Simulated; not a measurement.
# SnTe (puckered monolayer (GeS type)): spin-orbit coupling beyond the local functionals

Wanted: gaps of SnTe (puckered monolayer (GeS type)) with and without spin-orbit coupling, with cost.

Program: the unnamed code. Level of theory: density functionals with and without spin-orbit coupling, plane waves, PAW. Results are calculated unless marked as measured.

**Experimental background.**

- Gap 1.67 eV: quasiparticle gap from dI/dV band edges; scanning tunneling spectroscopy; 1.8 K; monolayer (MBE-grown SnTe perimeter of SnTe/PbTe lateral heterostructure) on graphene on 6H-SiC(0001) (“Vortex‐Oriented Ferroelectric Domains in SnTe/PbTe Monolayer Lateral Heterostructures”, 2021, pmc:11469125).

## (1) The starting structure

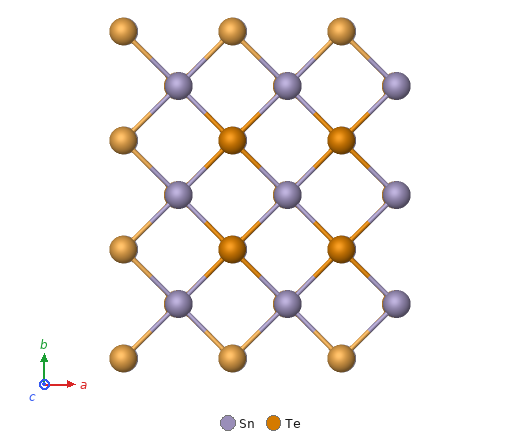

The cell as given, from above (tin purple, tellurium orange). 2×2×1 cells are drawn. Some periodic images of atoms are drawn too.

The cell holds 4 atoms: 2 Sn and 2 Te. Its edges and angles: a = 4.560 Å, b = 4.560 Å, c = 29.417 Å, α = 90.0°, β = 90.0°, γ = 90.0°. Vacuum lies along c.

The structure was relaxed with PBE. The runs that relaxed it are not among those shown. Spin-orbit coupling is left out unless a step names it. The default PAW set here is soft_2. Its files were made with PBE. The Coulomb interaction is cut off across the vacuum.

## (2) HSE06, 4×4×1 mesh

This step: DFT, HSE06, plane waves, PAW.

Contents of input.yaml:

```yaml
crystal:
  lattice:
    - [4.5598147535, 0.0, 0.0]
    - [0.0, 4.5599599449, 0.0]
    - [0.0, 0.0, 29.4168237988]
  atoms:
    - { symbol: Sn, position: [0.0552566641, 0.0, 0.3682817467] }
    - { symbol: Te, position: [0.5447433359, 0.5, 0.3766520058] }
    - { symbol: Sn, position: [0.5552566641, 0.5, 0.2776071545] }
    - { symbol: Te, position: [0.0447433359, 0.0, 0.2692368954] }
  periodic: [true, true, false]
kpoints:
  mp_grid: { grid: [4, 4, 1] }
  band_path:
    path:
      - [0.0, 0.0, 0.0]
      - [0.5, 0.0, 0.0]
      - [0.5, 0.5, 0.0]
      - [0.0, 0.5, 0.0]
      - [0.4, 0.0, 0.0]
    npoints: 1
hamiltonian:
  xc: hse06
scf:
  occupations: { method: fixed }
  n_extra_bands: 5
output:
  eigenvalues: true
```

Command:

```bash
dft run input.yaml --threads 3 --pin off --max-ram 92160MiB --backend cuda --events-out ev --progress --plain --runs-dir out --devices 1 --max-vram 13GiB  # rebuilt from the run's record
```

Numbers of over 12 decimals in the logs are rounded to 6 here.

The log of the run:

```text
scf.n_extra_bands = 5 over 30 filled bands (N_el = 60.0): the run solves 35 bands
GPUs: using 1 of 1 available (devices: 1).
Engine: dft, x86_64-unknown-linux-gnu
Pseudopotentials: kind: paw
Pseudopotential: Sn, paw, valence charge 14, recommended cutoff 420 eV (normal), Sn.paw
Pseudopotential: Te, paw, valence charge 16, recommended cutoff 420 eV (normal), Te.paw
Functional definition: HSE06
  parameter a = 0.25
  parameter omega = 0.11/bohr
  exchange = pbe_x - a*pbe_x_sr(omega) + a*exact_x_sr(omega)
  correlation = pbe_c
davidson cushion auto → on  (no smearing: the cushion is to keep the highest requested band from converging to the state above it; pin scf.eigensolver.cushion to override)
device memory: the entry about to start is reckoned to put 4.4 GiB on a device that reports 56.1 GiB free (of which the cap on the GPU budget leaves the run 13.0 GiB)
GPU FFT provider: cuFFT
GPU libraries: cuBLAS 13.8.2, cuFFT 12.4.0, cuSOLVER 12.3.4
Crystal: 4 atoms, lattice volume = 611.651 Å³
Basis set: ecut = 420 eV, 11947 PW (Γ)
Bands: 35, of which v1, the nominal top of the filled ones, is band 30 counted from 1 (29 counted from 0)
Symmetry: 4 space group operations
Space group: Pmn21 (ITA 31), of the structure as read, at distance tolerance 8.5e-5 Å
k-points: 9 of 16 (time reversal used)
Non-local potential: Sn, projectors of the file, l = 0: 2, l = 1: 2, l = 2: 2, l = 3: 2
Non-local potential: Te, projectors of the file, l = 0: 2, l = 1: 2, l = 2: 2, l = 3: 2
PAW form: soft (Blöchl's): semilocal exchange-correlation on the pseudo side does not see the compensation charge
PAW frozen core: Sn, regenerated for the run's functional, and the local potential with it (the file was generated under x = pbe(κ = 0.804, μ = 0.219515), c = pbe(β = 0.066725))
PAW frozen core: Te, regenerated for the run's functional, and the local potential with it (the file was generated under x = pbe(κ = 0.804, μ = 0.219515), c = pbe(β = 0.066725))
PAW one-centre angular grid: Sn, 590 points (default); XC on 64 Gauss nodes
PAW one-centre angular grid: Te, 590 points (default); XC on 64 Gauss nodes
Initial density: superposition of atomic densities (neutral atoms: chi_scale 0, normalization atom), corrected by the library's trained network
Initial wavefunctions: pseudopotential atomic-orbital guess
GPU buffer pool allocated for 204800 grid points (all kernels)
GPU transforms: local potential and band sums: pruned to the plane-wave sphere, on 32×32×200
Functional: x = pbe(κ = 0.804, μ = 0.219515), c = pbe(β = 0.066725), warm-up for x = pbe(κ = 0.804, μ = 0.219515) + 0.25 (exact − pbe) at short range (hse, ω = 0.207870 Å⁻¹), c = pbe(β = 0.066725); HSE06 as pw.x's `hse` composes it (authors' and Libxc's form: `xc: wpbeh`)
[...]
Frozen-core exchange: fock
SCF iter   1: F=—  HF=-26026.239629 eV  |F-HF|=—  |Δ(HF+E_count)|=         —  Δρ=1.47e-5  dr2=2.02e-6  ethr=1.65e-6  ⟨swp⟩=3.4  Hψ=709  notcnv=0
preconditioner: auto → none  [insulator: Δε(μ)=1.809 eV  Ē_g=8.302 eV  n_scr=60 (ndim 8)  ℏωp=6.7 eV  f_vac=0.750]
SCF iter   2: F=—  HF=-26026.239634 eV  |F-HF|=—  |Δ(HF+E_count)|=   5.35e-6  Δρ=9.71e-6  dr2=7.29e-7  ethr=2.99e-9  ⟨swp⟩=6.1  Hψ=1256  notcnv=0  defer=1
iter 3 solved again at ethr=9.89e-11 eV; its pass at ethr=1.04e-9 eV (dr2=5.93e-8 eV) is discarded
SCF iter   3: F=—  HF=-26026.239634 eV  |F-HF|=—  |Δ(HF+E_count)|=   1.85e-7  Δρ=3.75e-6  dr2=1.05e-7  ethr=9.89e-11  ⟨swp⟩=4.0  Hψ=1546  notcnv=0
SCF iter   4: F=-26026.239634 eV  HF=-26026.239634 eV  |F-HF|=1.16e-9  |Δ(HF+E_count)|=   4.39e-9  Δρ=8.90e-7  dr2=4.81e-8  ethr=9.82e-11  ⟨swp⟩=4.0  Hψ=900  notcnv=0
SCF 3 converged in 4 iterations: F = -26026.239634 eV  dr2 = 4.81e-8
hybrid outer 2: dexx = +1.627e-6 eV, tail = 1.39e-7 eV, Δε = 3.68e-3 eV (about 2.10e-4 eV left of the loop's levels)
device memory: the entry about to start is reckoned to put 1.6 GiB on a device that reports 63.4 GiB free (of which the cap on the GPU budget leaves the run 13.0 GiB)
NSCF: frozen V_eff on 5 k-points
hybrid SCF converged: 2 outer / 11 inner (+4 warm-up), last move |dexx| = 1.63e-6 eV, tail = 1.39e-7 eV
Stability not checked: this state was not tested for a lower state beside it, because the functional holds exact exchange (a hybrid, or Hartree-Fock), whose exchange loop this test does not read (fock_operator; see scf.lower_state_search)
Free energy (F): -26026.239634 eV
Frozen-core exchange: fock
Harris-Foulkes:  -26026.239634 eV  (|F-HF|=1.16e-9)
Internal energy: -26026.239634 eV  (E = F + TS)
E sigma→0 (E₀):  -26026.239634 eV
Fermi energy:    -4.771598 eV
--- Per-component energies (eV) ---
  E_band       = -1629.579553
  E_kinetic    = 727.579774
  E_local      = -91733.291618  (includes V_loc(G=0)·N_el)
  E_nonlocal   = -690.977736
  E_hartree    = 46024.984906
  E_xc         = -801.267065
  E_vxc        = -320.554110  (∫ρ·V_xc dr)
  E_exx        = -162.315626  (= α·E_x^exact, valence–valence)
  E_paw        = -17659.654212  (= ΣΔE_a)
  E_vpaw       = -1337.668086  (= ΣTr[D̂ρ^β])
  E_aug_tail   = -0.000390  (compensation charges beyond the density's cutoff)
  E_ewald      = 38268.546005
  E_core_change = 0.156327  (= ΣΔE_core)
  E_smearing   = -0.000000  (= −TS)
  E_closure    = -0.000000  (closes the sum)
  Σ components = -26026.239634   (vs F -26026.239634, Δ=0.00e0)
--- Band table (eV; the first three rows and the last of 9) ---
  k-point 0: bands = [... 26 lower, -7.7534, -6.4999, -6.4907, -5.6205, -2.5435, -1.0722, -0.4298, -0.1607, ... 1 higher]
  k-point 1: bands = [... 26 lower, -6.9151, -6.1113, -5.7842, -5.1477, -2.6019, -2.1142, -2.0465, -1.0453, ... 1 higher]
  k-point 2: bands = [... 26 lower, -6.0855, -6.0855, -4.7722, -4.7722, -2.9625, -2.9625, -2.9173, -2.9173, ... 1 higher]
  k-point 8: bands = [... 26 lower, -8.1717, -8.1717, -6.5801, -6.5801, -1.0809, -1.0809, -0.4870, -0.4870, ... 1 higher]
  the weakly bound empty levels are not read free of the cell's end (exact_exchange)
```

It took 28 s on 1 × NVIDIA H100 80GB HBM3 (shared by 6 runs) with 3 threads of AMD EPYC 7R13 (Zen 3), shared host; peak memory 2 GiB.

This step gave:

```yaml
gap: 1.028 eV
valence_top_at: k = (0.400, 0.000, 0.000)
conduction_bottom_at: k = (0.400, 0.000, 0.000)
least_direct_gap: 1.028 eV
exact_exchange_fraction: 0.25
```

The gap is direct, at (0.400, 0.000, 0.000).

## (3) HSE06+SOC, 4×4×1 mesh

The many-body steps leave out spin-orbit coupling, so its effect is taken from a two-component run, with twice the bands.

This step: DFT, HSE06 with spin-orbit coupling, plane waves, PAW.

input.yaml, as its differences from that of step 2:

```diff
@@ -24,4 +24,7 @@
 scf:
-  occupations: { method: fixed }
-  n_extra_bands: 5
+  occupations: { method: fermi_dirac, width: 0.02 }
+  n_extra_bands: 10
+magnetization:
+  noncollinear: true
+  spin_orbit: true
 output:
```

The log of the run:

```text
[...]
GPUs: using 1 of 1 available (devices: 1).
[...]
non-collinear run that drives no moment, with spin-orbit: no starting moment large enough to seed its density (crystal.atoms[].spin), no starting occupations that ask for one, no magnetisation constraint and no magnetic field, so the semilocal B_xc is pinned to zero
[...]
GPU FFT provider: cuFFT
GPU libraries: cuBLAS 13.8.2, cuFFT 12.4.0, cuSOLVER 12.3.4
Crystal: 4 atoms, lattice volume = 611.651 Å³
Basis set: ecut = 420 eV, 11947 PW (Γ)
Bands: 70, of which v1, the nominal top of the filled ones, is band 60 counted from 1 (59 counted from 0)
Symmetry: 4 space group operations + 4 with time reversal
[...]
k-points: 9 of 16 (time reversal used)
Projection manifold: j_resolved (fully-relativistic pseudo-atomic orbitals)
[...]
GPU buffer pool allocated for 204800 grid points (all kernels)
[...]
SCF iter   6: F=-26018.965893 eV  HF=-26018.965891 eV  |F-HF|=2.75e-6  |Δ(HF+E_count)|=   2.15e-5  Δρ=5.93e-5  dr2=1.23e-5  dr2_m=0.00e0 (ungated)  ethr=5.92e-7  |M|=0.00e0 ∫|m|=0.00e0 μB  |m|>n=0.0e0 m-floor=0.0e0 τ_xc=0.0e0  ⟨swp⟩=3.8  Hψ=1305  notcnv=0  defer=2
SCF 1 stopped early in 6 iterations: F = -26018.965893 eV  dr2 = 1.23e-5
[...]
GPU FFT provider: cuFFT
GPU libraries: cuBLAS 13.8.2, cuFFT 12.4.0, cuSOLVER 12.3.4
Projection manifold: j_resolved (fully-relativistic pseudo-atomic orbitals)
[...]
GPU buffer pool allocated for 204800 grid points (all kernels)
[...]
Frozen-core exchange: fock
SCF iter   1: F=—  HF=-26017.977093 eV  |F-HF|=—  |Δ(HF+E_count)|=         —  Δρ=2.01e-3  dr2=2.82e-2  dr2_m=0.00e0 (ungated)  ethr=2.05e-7  |M|=0.00e0 ∫|m|=0.00e0 μB  |m|>n=0.0e0 m-floor=0.0e0 τ_xc=0.0e0  β_m=0.30  ⟨swp⟩=14.1  Hψ=3768  notcnv=2
[...]
SCF iter   6: F=-26017.979295 eV  HF=-26017.979296 eV  |F-HF|=1.25e-6  |Δ(HF+E_count)|=   3.79e-6  Δρ=1.46e-5  dr2=7.14e-6  dr2_m=0.00e0 (ungated)  ethr=2.74e-8  |M|=0.00e0 ∫|m|=0.00e0 μB  |m|>n=0.0e0 m-floor=0.0e0 τ_xc=0.0e0  ⟨swp⟩=3.6  Hψ=1549  notcnv=0
SCF 2 stopped early in 6 iterations: F = -26017.979295 eV  dr2 = 7.14e-6
hybrid outer 1: dexx = +1.268e-2 eV, tail = 2.04e-4 eV
GPU FFT provider: cuFFT
GPU libraries: cuBLAS 13.8.2, cuFFT 12.4.0, cuSOLVER 12.3.4
Projection manifold: j_resolved (fully-relativistic pseudo-atomic orbitals)
GPU buffer pool allocated for 204800 grid points (all kernels)
[...]
Frozen-core exchange: fock
SCF iter   1: F=—  HF=-26017.978827 eV  |F-HF|=—  |Δ(HF+E_count)|=         —  Δρ=1.63e-5  dr2=1.97e-6  dr2_m=0.00e0 (ungated)  ethr=1.70e-6  |M|=0.00e0 ∫|m|=0.00e0 μB  |m|>n=0.0e0 m-floor=0.0e0 τ_xc=0.0e0  β_m=0.30  ⟨swp⟩=5.0  Hψ=1389  notcnv=0
[...]
SCF iter   4: F=-26017.978833 eV  HF=-26017.978833 eV  |F-HF|=2.34e-8  |Δ(HF+E_count)|=   3.63e-8  Δρ=2.08e-6  dr2=8.95e-8  dr2_m=0.00e0 (ungated)  ethr=4.55e-10  |M|=0.00e0 ∫|m|=0.00e0 μB  |m|>n=0.0e0 m-floor=0.0e0 τ_xc=0.0e0  ⟨swp⟩=4.9  Hψ=1515  notcnv=0
SCF 3 converged in 4 iterations: F = -26017.978833 eV  dr2 = 8.95e-8
[...]
NSCF: frozen V_eff on 5 k-points
[...]
Magnetization: |M| = 0.0000 μB,  M = (+0.0000, +0.0000, +0.0000) μB
Absolute magnetization: 0.0000 μB (∫|m|)
  site 0: m = (+0.0000, +0.0000, +0.0000) μB, |m| = 0.0000 μB  (R = 1.20 Å)
  site 1: m = (+0.0000, +0.0000, +0.0000) μB, |m| = 0.0000 μB  (R = 1.20 Å)
  site 2: m = (+0.0000, +0.0000, +0.0000) μB, |m| = 0.0000 μB  (R = 1.20 Å)
  site 3: m = (+0.0000, +0.0000, +0.0000) μB, |m| = 0.0000 μB  (R = 1.20 Å)
Free energy (F): -26017.978833 eV
Frozen-core exchange: fock
[...]
Internal energy: -26017.978833 eV  (E = F + TS)
E sigma→0 (E₀):  -26017.978833 eV
Fermi energy:    -3.929763 eV
[...]
--- Band table (eV; the first three rows and the last of 9) ---
  k-point 0: bands = [... 56 lower, -6.2144, -6.2144, -5.5068, -5.5068, -2.5661, -2.5661, -1.0634, -1.0634, ... 6 higher]
  k-point 1: bands = [... 56 lower, -5.6584, -5.6527, -5.0594, -5.0308, -2.7223, -2.7205, -2.1880, -2.1708, ... 6 higher]
  k-point 2: bands = [... 56 lower, -4.7681, -4.7681, -4.7210, -4.7210, -3.1354, -3.1354, -3.0949, -3.0949, ... 6 higher]
  k-point 8: bands = [... 56 lower, -6.5705, -6.5705, -6.5426, -6.5426, -1.1223, -1.1223, -1.1068, -1.1068, ... 6 higher]
  the weakly bound empty levels are not read free of the cell's end (exact_exchange)
```

Run time: 2 min. Hardware: 1 × NVIDIA H100 80GB HBM3 (shared by 6 runs) with 3 threads; peak memory 3 GiB.

Numbers from this step:

* gap: 0.8821 eV
* valence top at: k = (0.400, 0.000, 0.000)
* conduction bottom at: k = (0.400, 0.000, 0.000)
* least direct gap: 0.8821 eV
* exact-exchange fraction: 0.25

The gap stands −0.15 eV against HSE06.

## (4) Together

Times are wall times on 1 × NVIDIA H100 80GB HBM3 (shared by 6 runs) with 3 threads of AMD EPYC 7R13 (Zen 3), shared host, good to a factor of about two.

```tsv
level	gap (eV)	with coupling (eV)	change (eV)	time	with coupling
HSE06	1.03	0.88	−0.15	28 s	2 min
```

## (5) Outcome

| Property | Result |
| --- | --- |
| HSE06 | 1.03 eV |
| HSE06+SOC | 0.88 eV |

In words: Spin-orbit coupling changes the gap by −0.15 eV and the least direct gap by −0.15 eV. Against experiment, by HSE06+SOC: the gap of 0.88 eV lies −0.79 eV from the measured 1.67 eV (electronic, 1.8 K, on graphene on 6H-SiC(0001), 2021). The computed sheet is free-standing; a substrate or cover screens it further and lowers both gap and binding, while the exciton line moves little. The lattice is static and excitons are left out.

[Paths, hosts, dates, memory and timing lines, banners, echoed tables and standing remarks are left out of the program output.]

[Logs are printed without paths, hosts, clocks, repeated set-up lines and the standing remarks that a program may print on its own settings, such as how far it seeks lower states.]

[Runs of the session that timed out or met a known fault of the program may be left out.]

[Cells called generated may have been cut or substituted from an entry of the Crystallography Open Database or the Materials Project.]

[Hosts, paths, dates, database ids (printed as entryN), source tags and the programs' standing remarks are cut or masked in the printed files.]
